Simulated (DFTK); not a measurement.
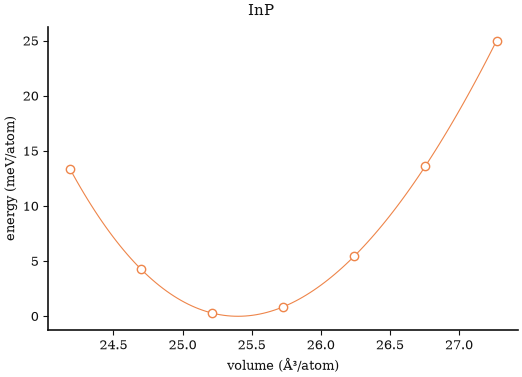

The plot gives the computed energy against volume for InP, space group P6_3mc (No. 186).

Starting cell:
```
In P
1.0
     4.16811    0.00000    0.00000
    -2.08406    3.60969    0.00000
     0.00000    0.00000    6.83999
In P
2 2
Direct
  0.33333 0.66667 0.00020
  0.66667 0.33333 0.50020
  0.33333 0.66667 0.37480
  0.66667 0.33333 0.87480
```

Method: plane-wave DFT, no spin polarisation; energies at scaled volumes of the given cell, shape and fractions fixed, counted from the fit's minimum, third-order Birch-Murnaghan fit (DFTK 0.8.2). Level: PBEsol.

```csv
setting,value
k mesh,4×4×2
occupations,Fermi–Dirac
smearing width,0.05 eV
potentials,dojo sr pbesol 0.4 stringent
wave cutoff,1116 eV
```

From this curve and the settings, what does the calculation give for the pressure at the same points?

The pressure falls from 3.66 GPa at volume 24.18 Å³/atom to −3.99 GPa at 27.27 Å³/atom, and changes sign near 25.40 Å³/atom.

```tsv
volume (Å³/atom)	pressure (GPa)
24.18	3.66
24.70	1.98
25.21	0.48
25.73	-0.85
26.24	-2.04
26.76	-3.09
27.27	-3.99
```

Keep in mind: coarse k mesh; shape and atomic fractions are frozen while scaling, which makes layered, chain and framework solids too stiff.

Cost: the PBEsol equation of state behind this (4 atoms in its input) took 18 min of wall time on one thread of Intel Xeon 6975P-C (Granite Rapids). Command: `julia --threads=1 run.jl`. The host was shared, so the time is rough.
